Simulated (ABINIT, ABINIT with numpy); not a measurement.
# Zero-point renormalisation of the gap of SiC (scaled on purpose to 1.04 of the tabulated volume) by perturbation theory, part 2 of 2

Wanted: Fan–Migdal and Debye–Waller terms at the band edges of SiC (scaled on purpose to 1.04 of the tabulated volume), and their convergence with the wavevector mesh.

ABINIT 10.8.3; DFT PBE, scalar-relativistic, plane waves, PseudoDojo norm-conserving pseudopotentials.

So far. Step 3 (Linear response on the coarse mesh): The ε∞ is isotropic, 7.17. Step 6 (The electron–phonon self-energy, k-mesh 8×8×8, fine …): On the mass shell the zero-point shift moves by +84 meV from the mesh before.

## 7. Self-energy, k-mesh 16×16×16, fine mesh 16×16×16

A denser mesh for the sum, with the potentials interpolated from the coarse one.

Contents of eph_q16.abi:

```
# electron-phonon self-energy
optdriver 7
eph_task 4
getddb_filepath "merged_DDB"
getdvdb_filepath "merged_DVDB"
getwfk_filepath "nscf16_14o_WFK"
getpot_filepath "gso_POT"
ddb_ngqpt 4 4 4
eph_ngqpt_fine 16 16 16
eph_stern 1
eph_intmeth 1
zcut 0.01 eV
tmesh 0.0 100.0 9
gw_qprange 0
symsigma 1
eph_frohl_ntheta 12
nfreqsp 241
freqspmax 2.4 eV
prtphdos 0
mixprec 1
boxcutmin 1.1
tolwfr 1.0d-14

# basis, mesh and filling
ecut 41.0
ngkpt 16 16 16
nshiftk 1
shiftk 0.0 0.0 0.0
istwfk *1
occopt 1
nband 14
nstep 100
diemac 9.0
prtebands 0
prtgsr 0

# cell and atoms
acell 3*1.0 Angstrom
rprim 
    -2.207674341 0.0 2.207674341
    0.0 2.207674341 2.207674341
    -2.207674341 2.207674341 0.0
ntypat 2
znucl 14 6
natom 2
typat 1 2
xred 
    0.0 0.0 0.0
    0.25 0.25 0.25
pp_dirpath "./pseudo"
pseudos "Si.upf, C.upf"
```

Started as:

```bash
OMP_NUM_THREADS=1 mpirun -n 5 abinit eph_q16.abi > eph_q16.log
```

Numbers of over 12 decimals in the logs are rounded to 6 here.

Output:

```text
- input  file    -> eph_q16.abi
- output file    -> eph_q16.abo
- root for input  files -> eph_q16i
- root for output files -> eph_q16o

 Symmetries : space group F-4 3 m (#216); Bravais cF (face-center cubic)
================================================================================
 Values of the parameters that define the memory need of the present run
     intxc =       0    ionmov =       0      iscf =       7    lmnmax =       6
     lnmax =       6     mgfft =      20  mpssoang =       3    mqgrid =    3001
[...]
tolwfr      1.00000000E-14
            tmesh      0.00000000E+00  1.00000000E+02  9.00000000E+00
            typat      1  2
           xangst      0.0000000000E+00  0.0000000000E+00  0.0000000000E+00
[...]
xcart      0.0000000000E+00  0.0000000000E+00  0.0000000000E+00
                      -2.0859499398E+00  2.0859499398E+00  2.0859499398E+00
             xred      0.0000000000E+00  0.0000000000E+00  0.0000000000E+00
                       2.5000000000E-01  2.5000000000E-01  2.5000000000E-01
             zcut      3.67493222E-04 Hartree
            znucl       14.00000    6.00000

================================================================================
```

Run time: 27 s. Hardware: 5 MPI ranks of Intel Xeon at 2.80GHz (Skylake/Cascade Lake), shared host; peak memory 0.15 GiB.

Bands 1 to 4 are filled; E_QP and Z are left blank where the level sits near a pole and the linearised equation fails. Self energy, by row:

| T (K) | k1 | k2 | k3 | band | E_KS (eV) | E_QP (eV) | E_QP - E_KS (eV) | Re Sigma(E_KS) (eV) | Im Sigma(E_KS) (eV) | Z | Fan-Migdal (eV) | Debye-Waller (eV) |
| --- | --- | --- | --- | --- | --- | --- | --- | --- | --- | --- | --- | --- |
| 0 | 0 | 0 | 0 | 2 | 6.45 | 6.541 | 0.09 | 0.109 | -0.002 | 0.825 | -1.371 | 1.48 |
| 0 | 0 | 0 | 0 | 3 | 6.45 | 6.541 | 0.09 | 0.109 | -0.002 | 0.825 | -1.371 | 1.48 |
| 0 | 0 | 0 | 0 | 4 | 6.45 | 6.541 | 0.09 | 0.109 | -0.002 | 0.825 | -1.371 | 1.48 |
| 0 | 0 | 0 | 0 | 5 | 12.22 | - | - | -0.116 | -0.024 | - | -0.391 | 0.275 |
| 300 | 0 | 0 | 0 | 2 | 6.45 | 6.554 | 0.104 | 0.126 | -0.004 | 0.825 | -1.866 | 1.992 |
| 300 | 0 | 0 | 0 | 3 | 6.45 | 6.554 | 0.104 | 0.126 | -0.004 | 0.825 | -1.866 | 1.992 |
| 300 | 0 | 0 | 0 | 4 | 6.45 | 6.554 | 0.104 | 0.126 | -0.004 | 0.825 | -1.866 | 1.992 |
| 300 | 0 | 0 | 0 | 5 | 12.22 | - | - | -0.146 | -0.032 | - | -0.52 | 0.373 |
| 600 | 0 | 0 | 0 | 2 | 6.45 | 6.618 | 0.168 | 0.173 | -0.013 | 0.97 | -2.939 | 3.112 |
| 600 | 0 | 0 | 0 | 3 | 6.45 | 6.618 | 0.168 | 0.173 | -0.013 | 0.97 | -2.939 | 3.112 |
| 600 | 0 | 0 | 0 | 4 | 6.45 | 6.618 | 0.168 | 0.173 | -0.013 | 0.97 | -2.939 | 3.112 |
| 600 | 0 | 0 | 0 | 5 | 12.22 | - | - | -0.218 | -0.052 | - | -0.804 | 0.586 |
| 0 | 0.5 | 0.5 | 0 | 3 | 3.337 | 3.351 | 0.015 | 0.025 | -0.073 | 0.579 | -0.881 | 0.906 |
| 0 | 0.5 | 0.5 | 0 | 4 | 3.337 | 3.351 | 0.015 | 0.025 | -0.073 | 0.579 | -0.881 | 0.906 |
| 0 | 0.5 | 0.5 | 0 | 5 | 7.847 | 7.786 | -0.061 | -0.065 | -0.001 | 0.939 | -0.137 | 0.073 |
| 300 | 0.5 | 0.5 | 0 | 3 | 3.337 | 3.35 | 0.014 | 0.025 | -0.081 | 0.55 | -1.199 | 1.224 |
| 300 | 0.5 | 0.5 | 0 | 4 | 3.337 | 3.35 | 0.014 | 0.025 | -0.081 | 0.55 | -1.199 | 1.224 |
| 300 | 0.5 | 0.5 | 0 | 5 | 7.847 | 7.779 | -0.068 | -0.073 | -0.001 | 0.927 | -0.181 | 0.108 |
| 600 | 0.5 | 0.5 | 0 | 3 | 3.337 | - | - | 0.027 | -0.11 | - | -1.888 | 1.916 |
| 600 | 0.5 | 0.5 | 0 | 4 | 3.337 | - | - | 0.027 | -0.11 | - | -1.888 | 1.916 |
| 600 | 0.5 | 0.5 | 0 | 5 | 7.847 | 7.758 | -0.088 | -0.1 | -0.001 | 0.884 | -0.28 | 0.18 |

Non-adiabatic Allen-Heine-Cardona theory, fixed cell. The shift of the fundamental gap, on the mass shell by temperature:

| temperature (K) | shift of the fundamental gap, on the mass shell (meV) |
| --- | --- |
| 0 | -174 |
| 100 | -175 |
| 200 | -184 |
| 300 | -199 |
| 400 | -221 |
| 500 | -245 |
| 600 | -273 |
| 700 | -302 |
| 800 | -332 |

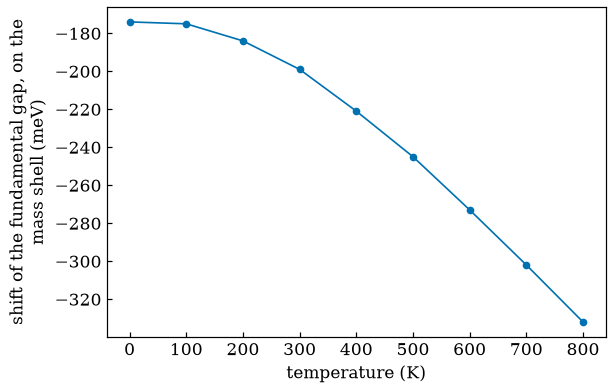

Shift of the fundamental gap, on the mass shell against temperature.

On the mass shell the zero-point shift moves by +21 meV from the mesh before.

## 8. Bands for the sum, k-mesh 24×24×24

The geometry of step 4 again, with the k-mesh changed.

Contents of nscf24_14.abi:

```
# bands on the mesh of the sum
iscf -2
getden_filepath "gso_DEN"
tolwfr 1.0d-16
nbdbuf 4
prtwf 1

# basis, mesh and filling
ecut 41.0
ngkpt 24 24 24
nshiftk 1
shiftk 0.0 0.0 0.0
istwfk *1
occopt 1
nband 18
nstep 100
diemac 9.0
prtebands 0
prtgsr 0

# cell and atoms
acell 3*1.0 Angstrom
rprim 
    -2.207674341 0.0 2.207674341
    0.0 2.207674341 2.207674341
    -2.207674341 2.207674341 0.0
ntypat 2
znucl 14 6
natom 2
typat 1 2
xred 
    0.0 0.0 0.0
    0.25 0.25 0.25
pp_dirpath "./pseudo"
pseudos "Si.upf, C.upf"
```

The mesh is denser.

Started as:

```bash
OMP_NUM_THREADS=1 mpirun -n 5 abinit nscf24_14.abi > nscf24_14.log
```

Output:

```text
- input  file    -> nscf24_14.abi
- output file    -> nscf24_14.abo
- root for input  files -> nscf24_14i
- root for output files -> nscf24_14o

 Symmetries : space group F-4 3 m (#216); Bravais cF (face-center cubic)
================================================================================
 Values of the parameters that define the memory need of the present run
     intxc =       0    ionmov =       0      iscf =      -2    lmnmax =       6
     lnmax =       6     mgfft =      36  mpssoang =       3    mqgrid =    3001
[...]
[...]
                       outvars : Printing only first  50 k-points.
           xangst      0.0000000000E+00  0.0000000000E+00  0.0000000000E+00
[...]
xcart      0.0000000000E+00  0.0000000000E+00  0.0000000000E+00
                      -2.0859499398E+00  2.0859499398E+00  2.0859499398E+00
             xred      0.0000000000E+00  0.0000000000E+00  0.0000000000E+00
                       2.5000000000E-01  2.5000000000E-01  2.5000000000E-01
            znucl       14.00000    6.00000

================================================================================
```

Wall time 2.2 min (5 MPI ranks); peak memory 0.12 GiB; 11 min of CPU time.

## 9. Self-energy, k-mesh 24×24×24, fine mesh 24×24×24

A denser mesh for the sum, with the potentials interpolated from the coarse one.

eph_q24.abi, as its differences from eph_q16.abi of step 7:

```diff
@@ -5,6 +5,6 @@
 getdvdb_filepath "merged_DVDB"
-getwfk_filepath "nscf16_14o_WFK"
+getwfk_filepath "nscf24_14o_WFK"
 getpot_filepath "gso_POT"
 ddb_ngqpt 4 4 4
-eph_ngqpt_fine 16 16 16
+eph_ngqpt_fine 24 24 24
 eph_stern 1
@@ -25,3 +25,3 @@
 ecut 41.0
-ngkpt 16 16 16
+ngkpt 24 24 24
 nshiftk 1
```

Started as:

```bash
OMP_NUM_THREADS=1 mpirun -n 5 abinit eph_q24.abi > eph_q24.log
```

Output:

```text
- input  file    -> eph_q24.abi
- output file    -> eph_q24.abo
- root for input  files -> eph_q24i
- root for output files -> eph_q24o

 Symmetries : space group F-4 3 m (#216); Bravais cF (face-center cubic)
================================================================================
 Values of the parameters that define the memory need of the present run
     intxc =       0    ionmov =       0      iscf =       7    lmnmax =       6
     lnmax =       6     mgfft =      20  mpssoang =       3    mqgrid =    3001
[...]
tolwfr      1.00000000E-14
            tmesh      0.00000000E+00  1.00000000E+02  9.00000000E+00
            typat      1  2
           xangst      0.0000000000E+00  0.0000000000E+00  0.0000000000E+00
[...]
xcart      0.0000000000E+00  0.0000000000E+00  0.0000000000E+00
                      -2.0859499398E+00  2.0859499398E+00  2.0859499398E+00
             xred      0.0000000000E+00  0.0000000000E+00  0.0000000000E+00
                       2.5000000000E-01  2.5000000000E-01  2.5000000000E-01
             zcut      3.67493222E-04 Hartree
            znucl       14.00000    6.00000

================================================================================
```

Run time: 1.8 min. Hardware: 5 MPI ranks; peak memory 0.26 GiB; 8.9 min of CPU time.

Bands 1 to 4 are filled; E_QP and Z are left blank where the level sits near a pole and the linearised equation fails. Self energy, by row:

| T (K) | k1 | k2 | k3 | band | E_KS (eV) | E_QP (eV) | E_QP - E_KS (eV) | Re Sigma(E_KS) (eV) | Im Sigma(E_KS) (eV) | Z | Fan-Migdal (eV) | Debye-Waller (eV) |
| --- | --- | --- | --- | --- | --- | --- | --- | --- | --- | --- | --- | --- |
| 0 | 0 | 0 | 0 | 2 | 6.45 | 6.538 | 0.087 | 0.108 | -0.002 | 0.805 | -1.373 | 1.481 |
| 0 | 0 | 0 | 0 | 3 | 6.45 | 6.538 | 0.087 | 0.108 | -0.002 | 0.805 | -1.373 | 1.481 |
| 0 | 0 | 0 | 0 | 4 | 6.45 | 6.538 | 0.087 | 0.108 | -0.002 | 0.805 | -1.373 | 1.481 |
| 0 | 0 | 0 | 0 | 5 | 12.22 | 12.14 | -0.077 | -0.119 | -0.062 | 0.646 | -0.395 | 0.276 |
| 300 | 0 | 0 | 0 | 2 | 6.45 | 6.55 | 0.099 | 0.125 | -0.005 | 0.791 | -1.889 | 2.014 |
| 300 | 0 | 0 | 0 | 3 | 6.45 | 6.55 | 0.099 | 0.125 | -0.005 | 0.791 | -1.889 | 2.014 |
| 300 | 0 | 0 | 0 | 4 | 6.45 | 6.55 | 0.099 | 0.125 | -0.005 | 0.791 | -1.889 | 2.014 |
| 300 | 0 | 0 | 0 | 5 | 12.22 | 12.14 | -0.079 | -0.146 | -0.086 | 0.541 | -0.524 | 0.377 |
| 600 | 0 | 0 | 0 | 2 | 6.45 | 6.578 | 0.128 | 0.173 | -0.017 | 0.739 | -2.983 | 3.156 |
| 600 | 0 | 0 | 0 | 3 | 6.45 | 6.578 | 0.128 | 0.173 | -0.017 | 0.739 | -2.983 | 3.156 |
| 600 | 0 | 0 | 0 | 4 | 6.45 | 6.578 | 0.128 | 0.173 | -0.017 | 0.739 | -2.983 | 3.156 |
| 600 | 0 | 0 | 0 | 5 | 12.22 | - | - | -0.209 | -0.149 | - | -0.803 | 0.594 |
| 0 | 0.5 | 0.5 | 0 | 3 | 3.337 | 3.356 | 0.02 | 0.036 | -0.072 | 0.542 | -0.871 | 0.907 |
| 0 | 0.5 | 0.5 | 0 | 4 | 3.337 | 3.356 | 0.02 | 0.036 | -0.072 | 0.542 | -0.871 | 0.907 |
| 0 | 0.5 | 0.5 | 0 | 5 | 7.847 | 7.789 | -0.058 | -0.063 | -0.001 | 0.925 | -0.135 | 0.073 |
| 300 | 0.5 | 0.5 | 0 | 3 | 3.337 | 3.359 | 0.022 | 0.039 | -0.087 | 0.58 | -1.198 | 1.237 |
| 300 | 0.5 | 0.5 | 0 | 4 | 3.337 | 3.359 | 0.022 | 0.039 | -0.087 | 0.58 | -1.198 | 1.237 |
| 300 | 0.5 | 0.5 | 0 | 5 | 7.847 | 7.781 | -0.065 | -0.072 | -0.002 | 0.905 | -0.182 | 0.109 |
| 600 | 0.5 | 0.5 | 0 | 3 | 3.337 | 3.363 | 0.026 | 0.043 | -0.13 | 0.606 | -1.9 | 1.943 |
| 600 | 0.5 | 0.5 | 0 | 4 | 3.337 | 3.363 | 0.026 | 0.043 | -0.13 | 0.606 | -1.9 | 1.943 |
| 600 | 0.5 | 0.5 | 0 | 5 | 7.847 | 7.765 | -0.082 | -0.105 | -0.007 | 0.78 | -0.288 | 0.183 |

Non-adiabatic Allen-Heine-Cardona theory, fixed cell. Table of shift of the fundamental gap, on the mass shell by temperature:

| temperature (K) | shift of the fundamental gap, on the mass shell (meV) |
| --- | --- |
| 0 | -171 |
| 100 | -173 |
| 200 | -181 |
| 300 | -197 |
| 400 | -220 |
| 500 | -247 |
| 600 | -278 |
| 700 | -309 |
| 800 | -343 |

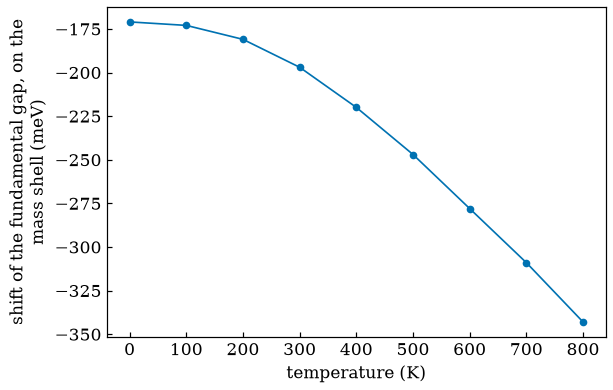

Shift of the fundamental gap, on the mass shell, plotted against temperature.

On the mass shell the zero-point shift moves by +3 meV from the mesh before.

## 10. Self-energy on 24×24×24, no Fröhlich term, k-mesh 24×24×24, fine mesh 24×24×24

eph_q24-nofrohl.abi, as its differences from eph_q24.abi of step 9:

```diff
@@ -15,3 +15,3 @@
 symsigma 1
-eph_frohl_ntheta 12
+eph_frohl_ntheta 0
 nfreqsp 241
```

Started as:

```bash
OMP_NUM_THREADS=1 mpirun -n 5 abinit eph_q24-nofrohl.abi > eph_q24-nofrohl.log
```

Output:

```text
- input  file    -> eph_q24-nofrohl.abi
- output file    -> eph_q24-nofrohl.abo
- root for input  files -> eph_q24-nofrohli
- root for output files -> eph_q24-nofrohlo

 Symmetries : space group F-4 3 m (#216); Bravais cF (face-center cubic)
================================================================================
 Values of the parameters that define the memory need of the present run
     intxc =       0    ionmov =       0      iscf =       7    lmnmax =       6
     lnmax =       6     mgfft =      20  mpssoang =       3    mqgrid =    3001
[...]
tolwfr      1.00000000E-14
            tmesh      0.00000000E+00  1.00000000E+02  9.00000000E+00
            typat      1  2
           xangst      0.0000000000E+00  0.0000000000E+00  0.0000000000E+00
[...]
xcart      0.0000000000E+00  0.0000000000E+00  0.0000000000E+00
                      -2.0859499398E+00  2.0859499398E+00  2.0859499398E+00
             xred      0.0000000000E+00  0.0000000000E+00  0.0000000000E+00
                       2.5000000000E-01  2.5000000000E-01  2.5000000000E-01
             zcut      3.67493222E-04 Hartree
            znucl       14.00000    6.00000

================================================================================
```

It took 69 s on 5 MPI ranks; peak memory 0.26 GiB; 5.7 min of CPU time.

This step gave:

```
zero-point shift, linearised       : -125 meV
zero-point shift on the mass shell : -147 meV
valence shift                      : 96 meV, on the mass shell, 0 K
conduction shift                   : -51 meV, on the mass shell, 0 K
gap shift at 300 K                 : -173 meV
```

Bands 1 to 4 are filled; E_QP and Z are left blank where the level sits near a pole and the linearised equation fails. Self energy, by row:

| T (K) | k1 | k2 | k3 | band | E_KS (eV) | E_QP (eV) | E_QP - E_KS (eV) | Re Sigma(E_KS) (eV) | Im Sigma(E_KS) (eV) | Z | Fan-Migdal (eV) | Debye-Waller (eV) |
| --- | --- | --- | --- | --- | --- | --- | --- | --- | --- | --- | --- | --- |
| 0 | 0 | 0 | 0 | 2 | 6.45 | 6.528 | 0.078 | 0.096 | -0.002 | 0.805 | -1.385 | 1.481 |
| 0 | 0 | 0 | 0 | 3 | 6.45 | 6.528 | 0.078 | 0.096 | -0.002 | 0.805 | -1.385 | 1.481 |
| 0 | 0 | 0 | 0 | 4 | 6.45 | 6.528 | 0.078 | 0.096 | -0.002 | 0.805 | -1.385 | 1.481 |
| 0 | 0 | 0 | 0 | 5 | 12.22 | 12.15 | -0.069 | -0.107 | -0.062 | 0.646 | -0.383 | 0.276 |
| 300 | 0 | 0 | 0 | 2 | 6.45 | 6.54 | 0.09 | 0.113 | -0.005 | 0.791 | -1.901 | 2.014 |
| 300 | 0 | 0 | 0 | 3 | 6.45 | 6.54 | 0.09 | 0.113 | -0.005 | 0.791 | -1.901 | 2.014 |
| 300 | 0 | 0 | 0 | 4 | 6.45 | 6.54 | 0.09 | 0.113 | -0.005 | 0.791 | -1.901 | 2.014 |
| 300 | 0 | 0 | 0 | 5 | 12.22 | 12.14 | -0.073 | -0.134 | -0.086 | 0.541 | -0.512 | 0.377 |
| 600 | 0 | 0 | 0 | 2 | 6.45 | 6.569 | 0.119 | 0.161 | -0.017 | 0.739 | -2.995 | 3.156 |
| 600 | 0 | 0 | 0 | 3 | 6.45 | 6.569 | 0.119 | 0.161 | -0.017 | 0.739 | -2.995 | 3.156 |
| 600 | 0 | 0 | 0 | 4 | 6.45 | 6.569 | 0.119 | 0.161 | -0.017 | 0.739 | -2.995 | 3.156 |
| 600 | 0 | 0 | 0 | 5 | 12.22 | - | - | -0.197 | -0.149 | - | -0.791 | 0.594 |
| 0 | 0.5 | 0.5 | 0 | 3 | 3.337 | 3.35 | 0.013 | 0.024 | -0.072 | 0.542 | -0.883 | 0.907 |
| 0 | 0.5 | 0.5 | 0 | 4 | 3.337 | 3.35 | 0.013 | 0.024 | -0.072 | 0.542 | -0.883 | 0.907 |
| 0 | 0.5 | 0.5 | 0 | 5 | 7.847 | 7.8 | -0.047 | -0.051 | -0.001 | 0.925 | -0.123 | 0.073 |
| 300 | 0.5 | 0.5 | 0 | 3 | 3.337 | 3.352 | 0.015 | 0.027 | -0.087 | 0.58 | -1.21 | 1.237 |
| 300 | 0.5 | 0.5 | 0 | 4 | 3.337 | 3.352 | 0.015 | 0.027 | -0.087 | 0.58 | -1.21 | 1.237 |
| 300 | 0.5 | 0.5 | 0 | 5 | 7.847 | 7.792 | -0.054 | -0.06 | -0.002 | 0.905 | -0.17 | 0.109 |
| 600 | 0.5 | 0.5 | 0 | 3 | 3.337 | 3.356 | 0.019 | 0.031 | -0.13 | 0.606 | -1.912 | 1.943 |
| 600 | 0.5 | 0.5 | 0 | 4 | 3.337 | 3.356 | 0.019 | 0.031 | -0.13 | 0.606 | -1.912 | 1.943 |
| 600 | 0.5 | 0.5 | 0 | 5 | 7.847 | 7.774 | -0.072 | -0.093 | -0.007 | 0.78 | -0.276 | 0.183 |

Non-adiabatic Allen-Heine-Cardona theory, fixed cell. The shift of the fundamental gap, on the mass shell by temperature:

| temperature (K) | shift of the fundamental gap, on the mass shell (meV) |
| --- | --- |
| 0 | -147 |
| 100 | -149 |
| 200 | -157 |
| 300 | -173 |
| 400 | -196 |
| 500 | -223 |
| 600 | -254 |
| 700 | -285 |
| 800 | -319 |

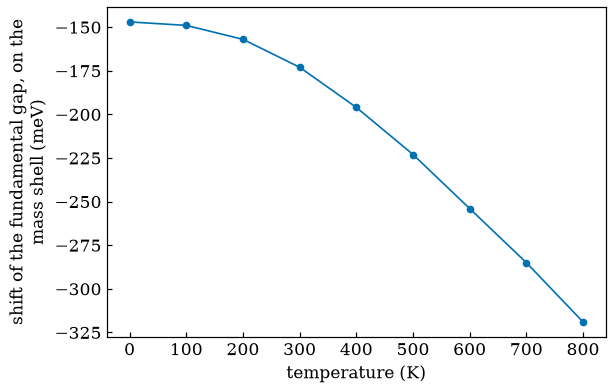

Shift of the fundamental gap, on the mass shell, plotted against temperature.

This run: without the analytic Froehlich term at the zone centre.

Side by side:

| quantity | this run | reference run on the same mesh | difference |
| --- | --- | --- | --- |
| zero-point shift on the mass shell (meV) | -147 | -171 | 24 |
| valence shift (meV, on the mass shell, 0 K) | 96 | 108 | -12 |
| conduction shift (meV, on the mass shell, 0 K) | -51 | -63 | 12 |
| gap shift at 300 K (meV) | -173 | -197 | 24 |

One result that differs is the conduction shift, -51 meV, on the mass shell, 0 K against -63 meV, on the mass shell, 0 K.

## 11. Convergence with the mesh

This step: DFT PBE, scalar-relativistic, plane waves, PseudoDojo norm-conserving pseudopotentials (ABINIT with numpy post-processing).

Hardware: a CPU of Intel Xeon at 2.80GHz (Skylake/Cascade Lake), shared host.

Fundamental gap on each mesh; potentials interpolated from the coarse mesh. Series, by row:

| mesh of the sum | Kohn-Sham gap (eV) | zero-point shift, linearised quasiparticle equation (meV) | zero-point shift on the mass shell (meV) | the same without the Froehlich term at the zone centre (meV) | shift at 300 K on the mass shell (meV) | CPU time with the phonons (s) |
| --- | --- | --- | --- | --- | --- | --- |
| 4x4x4 | 1.397 | -199 | -279 | -153 | -296 | 8464 |
| 8x8x8 | 1.397 | -172 | -195 | -125 | -219 | 8532 |
| 16x16x16 | 1.397 | -151 | -174 | -138 | -199 | 8768 |
| 24x24x24 | 1.397 | -145 | -171 | -147 | -197 | 9615 |

## 12. Results

```yaml
kohn_sham_gap: 1.40 eV
zero_point_shift_of_the_gap_4x4x4_wavevectors: -279 meV on the mass shell, -199 meV linearised
zero_point_shift_of_the_gap_8x8x8_wavevectors: -195 meV on the mass shell, -172 meV linearised
zero_point_shift_of_the_gap_16x16x16_wavevectors: -174 meV on the mass shell, -151 meV linearised
zero_point_shift_of_the_gap_24x24x24_wavevectors: -171 meV on the mass shell, -145 meV linearised
shift_at_300_k_densest_mesh: -197 meV
```

Zero-point motion shifts the gap of SiC (scaled on purpose to 1.04 of the tabulated volume) by -171 meV on the densest mesh, 12 % of the Kohn–Sham gap, and heating to 300 K adds -26 meV. The cell is of space group F-43m, at a pressure of -5 GPa at this level. On the densest mesh the valence top moves by +108 meV and the conduction bottom by -63 meV at 0 K. The last refinement of the mesh changed the shift by +3 meV, which is small against the shift. The Fröhlich pole makes the plain sum converge as a + b/N at large N. The last two meshes, N = 16 and 24, extrapolate to a = -165 meV, against -171 meV with the analytic term on the densest mesh; coarser meshes do not yet follow the law. Without the analytic Fröhlich term at the zone centre the densest mesh gives -147 meV against -171 meV with it. The difference is the size of the analytic term on this mesh. Thermal expansion and anharmonic terms are left out, and cutoffs and meshes are modest. On the mass shell means the self-energy taken at the Kohn–Sham level; linearised means that value times the weight Z.

[Launcher and loader lines and one remark on files are left out of these logs.]

[Logs are printed without paths, hosts, clocks, repeated set-up lines and the standing remarks that a program may print on its own settings, such as how far it seeks lower states.]

[Hosts, paths, dates, database ids (printed as entryN), source tags and the programs' standing remarks are cut or masked in the printed files.]
